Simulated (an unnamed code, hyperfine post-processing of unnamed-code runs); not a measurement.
# Reading the 7Li spectrum of Li3FePCO7

Calculated values: DFT, PBEsol+U, plane-wave PAW, default files (PAW set soft_2), collinear spin, scalar-relativistic (unnamed code), contact and point-dipole shifts scaled to 330 K with Θ = 0 K (a pure Curie law); spin-only moments, above the ordering temperature.

```cif
data_structure
_symmetry_space_group_name_H-M 'P 1'
_symmetry_Int_Tables_number 1
_cell_length_a 5.0391
_cell_length_b 6.4501
_cell_length_c 8.5669
_cell_angle_alpha 90.000
_cell_angle_beta 96.790
_cell_angle_gamma 90.000
_cell_volume 276.49
loop_
_atom_site_label
_atom_site_type_symbol
_atom_site_fract_x
_atom_site_fract_y
_atom_site_fract_z
_atom_site_occupancy
Fe1 Fe 0.21261 0.25000 0.33171 1
Fe2 Fe 0.78739 0.75000 0.66829 1
P3 P 0.26577 0.75000 0.41004 1
P4 P 0.73423 0.25000 0.58996 1
O5 O 0.84194 0.43774 0.69404 1
O6 O 0.84194 0.06226 0.69404 1
O7 O 0.15806 0.56226 0.30596 1
O8 O 0.15806 0.93774 0.30596 1
O9 O 0.40992 0.25000 0.90026 1
O10 O 0.59008 0.75000 0.09974 1
O11 O 0.57749 0.75000 0.43001 1
O12 O 0.42251 0.25000 0.56999 1
O13 O 0.48679 0.75000 0.83629 1
O14 O 0.51321 0.25000 0.16371 1
O15 O 0.08875 0.25000 0.06213 1
O16 O 0.91125 0.75000 0.93787 1
O17 O 0.83408 0.25000 0.42769 1
O18 O 0.16592 0.75000 0.57231 1
C19 C 0.33615 0.25000 0.03945 1
C20 C 0.66385 0.75000 0.96055 1
Li21 Li 0.27362 0.01439 0.72548 1
Li22 Li 0.72638 0.98561 0.27452 1
Li23 Li 0.27362 0.48561 0.72548 1
Li24 Li 0.72638 0.51439 0.27452 1
Li25 Li 0.19576 0.75000 0.10306 1
Li26 Li 0.80424 0.25000 0.89694 1
```

7Li MAS at 11.7 T (193.6 MHz), 60 kHz, 330 K; contact and dipolar shift alone, no orbital or quadrupolar part; lines under 1.5 % of the strongest are left out. NMR lines, with heights relative to the strongest:

| position (ppm) | intensity |
| --- | --- |
| -937.6 | 1.7 |
| -627.7 | 9.2 |
| -422.9 | 6.0 |
| -317.8 | 57 |
| -113.0 | 15 |
| -7.9 | 100 |
| 196.9 | 64 |
| 302.0 | 38 |
| 506.8 | 24 |
| 611.9 | 16 |
| 816.7 | 2.7 |
| 921.8 | 2.9 |

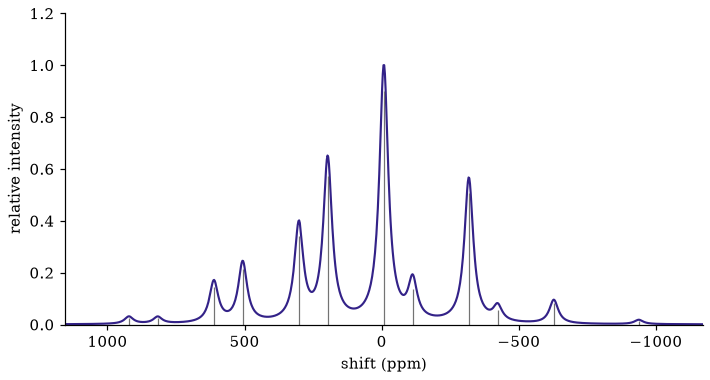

The NMR spectrum, broadened with Lorentzians of width 39 ppm; bars mark the lines.

**Question.** Which lines are isotropic ones rather than spinning sidebands, and which Li atoms give them?

Sidebands are spaced by 310 ppm (the spinning rate over the resonance of 193.6 MHz). An isotropic line need not be the tallest: it is the area-weighted centre of its own family of sidebands, and the one that stays put when the rate is changed. Isotropic shifts: -8 ppm for atom 21 and the 3 atoms equivalent to it (3 Fe through links of 87 to 93° (3) and 114° (1)), reduced anisotropy 690 ppm; 197 ppm for atom 25 and the 1 atom equivalent to it (3 Fe through links of 128° (2) and 147° (1)), reduced anisotropy -588 ppm. The families' total areas stand as 2:1, which settles the match.

The run (unnamed code, SCF and fields at the nuclei, PBEsol+U, spin-polarised, Li3FePCO7, 26 atoms, k-mesh 5×4×3, cutoff 420 eV) took 39 s on 4 threads of Intel Xeon Platinum 8488C (Sapphire Rapids), shared host.

[Logs are printed without paths, hosts, clocks, repeated set-up lines and the standing remarks that a program may print on its own settings, such as how far it seeks lower states.]

[Hosts, paths, dates, database ids (printed as entryN), source tags and the programs' standing remarks are cut or masked in the printed files.]
